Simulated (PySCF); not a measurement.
# SnS (SMILES [S][Sn]): levels of theory compared

Aim: a comparison of 6 runs (BLYP/def2-TZVP, PBE/def2-TZVP, SVWN5/def2-TZVP, TPSS/def2-TZVP, r2SCAN/def2-TZVP, revPBE/def2-TZVP) of SnS. Input form: a Python script.

The calculation is run with PySCF 2.14.0.

8 further runs of the same task are left out: 5 that didn't finish, 3 set aside as unsound or not needed. Runs told in other sessions of the task aren't counted.

### 1 The molecule

SnS: 2 atoms, total charge 0, spin state singlet. SMILES: `[S][Sn]`. The bond length is the measured one.

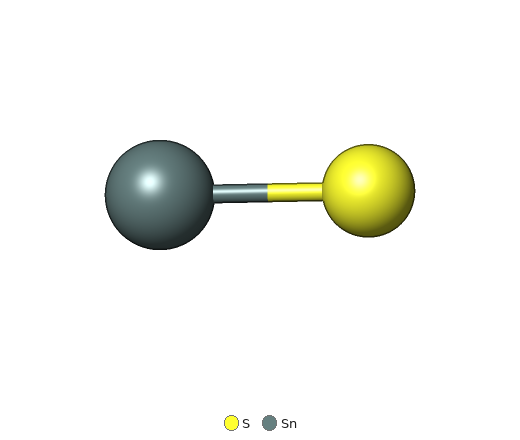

The structure, seen from a chosen angle (sulfur yellow, tin teal).

### 2 A single-point energy at BLYP/def2-TZVP (core potential) (run 1)

run.py

```python
from pyscf import gto, dft

mol = gto.Mole()
mol.atom = '''
S        0.000000       0.000000       0.000000
Sn       0.000000       0.000000       2.209026
'''
mol.spin = 0
mol.charge = 0
mol.basis = 'def2-tzvp'
mol.max_memory = 1860
mol.verbose = 3
mol.ecp = {'Sn': 'def2-svp'}
mol.build()

mf = dft.RKS(mol, xc='blyp')
mf.grids.level = 5
mf.conv_tol = 1e-10
mf.kernel()
if not mf.converged:
    mf = mf.newton().run(mf.mo_coeff, mf.mo_occ)

energy = mf.e_tot
print('Final energy', energy)
```

Command:

```sh
$ OMP_NUM_THREADS=1 python run.py
```

The program printed:

```text
converged SCF energy = -612.511595811153
Final energy -612.5115958111527
```

It took 8.7 s on 1 thread of Arm Neoverse V1, shared host; peak memory 0.4 GiB.

### 3 The energy at PBE/def2-TZVP (core potential) (run 2)

job.py

```python
from pyscf import gto, dft

mol = gto.M(
    atom='''
S        0.000000       0.000000       0.000000
Sn       0.000000       0.000000       2.209026
''',
    verbose=3,
    spin=0,
    ecp={'Sn': 'def2-svp'},
    max_memory=1860,
    basis='def2-tzvp',
    charge=0,
)

mf = dft.RKS(mol)
mf.xc = 'pbe'
mf.conv_tol = 1e-10
mf.grids.level = 5
mf.kernel()
if not mf.converged:
    mf = mf.newton().run(mf.mo_coeff, mf.mo_occ)

e_final = mf.e_tot
print(f'total energy: {e_final:.8f} hartree')
```

Command:

```sh
$ OMP_NUM_THREADS=1 python job.py
```

The program printed:

```text
converged SCF energy = -612.383720822319
total energy: -612.38372082 hartree
```

It took 8.4 s on 1 thread of Arm Neoverse V1, shared host; peak memory 0.4 GiB.

### 4 The energy at SVWN5/def2-TZVP (core potential) (run 3)

input.xyz

```xyz
2
SSn
S      0.000000     0.000000     0.000000
Sn     0.000000     0.000000     2.209026
```

run.py

```python
from pyscf import gto, dft

system = gto.M(
    atom='input.xyz',
    basis='def2-tzvp',
    spin=0,
    max_memory=1860,
    verbose=3,
    ecp={'Sn': 'def2-svp'},
)

mf = dft.RKS(system)
mf.xc = 'svwn'
mf.grids.level = 5
mf.conv_tol = 1e-10
mf.kernel()
if not mf.converged:
    mf = mf.newton().run(mf.mo_coeff, mf.mo_occ)

etot = mf.e_tot
print(f'total energy: {etot:.8f} hartree')
```

Command:

```sh
$ OMP_NUM_THREADS=1 python run.py
```

The program printed:

```text
converged SCF energy = -610.864290314641
total energy: -610.86429031 hartree
```

It took 5.7 s on 1 thread of Arm Neoverse V1, shared host; peak memory 0.27 GiB.

Runs 4 to 5 aren't shown in full; the table further down has their settings and results.

### 5 A single-point energy at revPBE/def2-TZVP (core potential) (run 6)

input.py

```python
from pyscf import gto, dft

mol = gto.M(
    atom='''
S      0.000000     0.000000     0.000000
Sn     0.000000     0.000000     2.209026
''',
    verbose=4,
    spin=0,
    basis='def2-tzvp',
    max_memory=1860,
    ecp={'Sn': 'def2-svp'},
)

ks = dft.RKS(mol, xc='revpbe')
ks.grids.level = 5
ks.conv_tol = 1e-10
ks.kernel()
if not ks.converged:
    ks = ks.newton().run(ks.mo_coeff, ks.mo_occ)

e_final = ks.e_tot
print(f'total energy: {e_final:.8f} hartree')
```

Command:

```sh
$ OMP_NUM_THREADS=1 python input.py
```

The program printed:

```text
PySCF version 2.14.0

[INPUT] num. atoms = 2
[INPUT] num. electrons = 38
[INPUT] charge = 0
[INPUT] spin (= nelec alpha-beta = 2S) = 0
[INPUT] symmetry False subgroup None
[INPUT] Mole.unit = angstrom
[INPUT] Symbol           X                Y                Z      unit          X                Y                Z       unit  Magmom
[INPUT]  1 S      0.000000000000   0.000000000000   0.000000000000 AA    0.000000000000   0.000000000000   0.000000000000 Bohr   0.0
[INPUT]  2 Sn     0.000000000000   0.000000000000   2.209026000000 AA    0.000000000000   0.000000000000   4.174454142043 Bohr   0.0

nuclear repulsion = 84.3224019291036
number of shells = 29
number of NR pGTOs = 154
number of NR cGTOs = 87
basis = def2-tzvp
ecp = {'Sn': 'def2-svp'}

******** <class 'pyscf.dft.rks.RKS'> ********
method = RKS
initial guess = minao
damping factor = 0
level_shift factor = 0
DIIS = <class 'pyscf.scf.diis.CDIIS'>
diis_start_cycle = 1
diis_space = 8
diis_damp = 0
SCF conv_tol = 1e-10
SCF conv_tol_grad = None
SCF max_cycles = 50
direct_scf = True
direct_scf_tol = 1e-13
XC library pyscf.dft.libxc version 7.0.0
    S. Lehtola, C. Steigemann, M. J.T. Oliveira, and M. A.L. Marques.,  SoftwareX 7, 1–5 (2018)
XC functionals = revpbe
    Y. Zhang and W. Yang.,  Phys. Rev. Lett. 80, 890 (1998)
    J. P. Perdew, K. Burke, and M. Ernzerhof.,  Phys. Rev. Lett. 77, 3865 (1996)
    J. P. Perdew, K. Burke, and M. Ernzerhof.,  Phys. Rev. Lett. 78, 1396 (1997)
radial grids:
    Treutler-Ahlrichs [JCP 102, 346 (1995); DOI:10.1063/1.469408] (M4) radial grids

becke partition: Becke, JCP 88, 2547 (1988); DOI:10.1063/1.454033
pruning grids: <function nwchem_prune>
grids dens level: 5
symmetrized grids: False
atomic radii adjust function: <function treutler_atomic_radii_adjust>
small_rho_cutoff = 0
Set gradient conv threshold to 1e-05
Initial guess from minao.
tot grids = 90056
init E= -575.98495361044
  HOMO = -0.681594009428235  LUMO = -0.535292343157729  gap/eV = 3.98107
cycle= 1 E= -609.536213496358  delta_E= -33.6  |g|= 3.44  |ddm|= 30.3
  HOMO = -0.112346594026594  LUMO = 0.00124943887897403  gap/eV = 3.09111
cycle= 2 E= -540.489905800099  delta_E=   69  |g|= 12.1  |ddm|= 18.8
  HOMO = -0.172051744159887  LUMO = -0.0247628877702415  gap/eV = 4.00793
cycle= 3 E= -612.028126580885  delta_E= -71.5  |g|= 1.26  |ddm|= 16.3
  HOMO = -0.179702855888844  LUMO = -0.0783138564312967  gap/eV = 2.75894
cycle= 4 E= -612.393458593857  delta_E= -0.365  |g|= 0.681  |ddm|= 1.95
  HOMO = -0.243334097212397  LUMO = -0.103469771687409  gap/eV = 3.80590
cycle= 5 E= -612.436103421178  delta_E= -0.0426  |g|= 0.47  |ddm|= 1.12
  HOMO = -0.21924137615535  LUMO = -0.10959079336454  gap/eV = 2.98374
cycle= 6 E= -612.525442045419  delta_E= -0.0893  |g|= 0.148  |ddm|= 0.659
  HOMO = -0.230550247751468  LUMO = -0.114962486539241  gap/eV = 3.14530
cycle= 7 E= -612.529758677498  delta_E= -0.00432  |g|= 0.0469  |ddm|= 0.137
  HOMO = -0.230154684341196  LUMO = -0.11269069345899  gap/eV = 3.19636
cycle= 8 E= -612.530641707558  delta_E= -0.000883  |g|= 0.00314  |ddm|= 0.059
  HOMO = -0.229942978553227  LUMO = -0.112567490512845  gap/eV = 3.19395
cycle= 9 E= -612.530639252476  delta_E= 2.46e-06  |g|= 0.00311  |ddm|= 0.00419
  HOMO = -0.230048870896736  LUMO = -0.112545054401891  gap/eV = 3.19744
cycle= 10 E= -612.530643077048  delta_E= -3.82e-06  |g|= 0.000524  |ddm|= 0.00281
  HOMO = -0.230102751476244  LUMO = -0.112570045761961  gap/eV = 3.19823
cycle= 11 E= -612.530643180751  delta_E= -1.04e-07  |g|= 7.82e-05  |ddm|= 0.000543
  HOMO = -0.230101382499152  LUMO = -0.112565430849946  gap/eV = 3.19832
cycle= 12 E= -612.530643183294  delta_E= -2.54e-09  |g|= 4.7e-06  |ddm|= 0.000103
  HOMO = -0.230101533067826  LUMO = -0.112565818265592  gap/eV = 3.19831
cycle= 13 E= -612.530643183305  delta_E= -1.08e-11  |g|= 1.91e-07  |ddm|= 7.62e-06
  HOMO = -0.230101530716876  LUMO = -0.112565786355442  gap/eV = 3.19831
Extra cycle  E= -612.530643183303  delta_E= 1.48e-12  |g|= 2.74e-07  |ddm|= 6.69e-07
converged SCF energy = -612.530643183303
total energy: -612.53064318 hartree
```

Run time: 8.7 s. Hardware: 1 thread of Arm Neoverse V1, shared host; peak memory 0.4 GiB.

### 6 All runs side by side

| run | level | energy (Eh) | dipole moment (D) | HOMO energy (eV) | LUMO energy (eV) | wall time |
| --- | --- | --- | --- | --- | --- | --- |
| 1 | BLYP/def2-TZVP (core potential) | -612.511596 | 3.07 | -6.15 | -3.05 | 8.7 s |
| 2 | PBE/def2-TZVP (core potential) | -612.383721 | 3.10 | -6.33 | -3.14 | 8.4 s |
| 3 | SVWN5/def2-TZVP (core potential) | -610.864290 | 3.01 | -6.52 | -3.36 | 5.7 s |
| 4 | TPSS/def2-TZVP (core potential) | -612.486963 | 3.18 | -6.38 | -3.09 | 17 s |
| 5 | r2SCAN/def2-TZVP (core potential) | -612.602736 | 3.23 | -6.59 | -3.08 | 17 s |
| 6 | revPBE/def2-TZVP (core potential) | -612.530643 | 3.13 | -6.26 | -3.06 | 8.7 s |

### 7 What came out

| quantity | value |
| --- | --- |
| run 6: total energy | -612.53064 Eh |
| run 6: dipole moment | 3.13 D |
| run 6: HOMO energy | -6.26 eV |
| run 6: LUMO energy | -3.06 eV |
| run 6: HOMO–LUMO gap | 3.20 eV |

In words: The dipole moment (its size) runs from 3.01 D (SVWN5/def2-TZVP) to 3.23 D (r2SCAN/def2-TZVP). The HOMO–LUMO gap runs from 3.10 eV (BLYP/def2-TZVP) to 3.51 eV (r2SCAN/def2-TZVP). Totals of different functionals can't be ranked against each other. All runs together took 65 s, the longest 17 s.
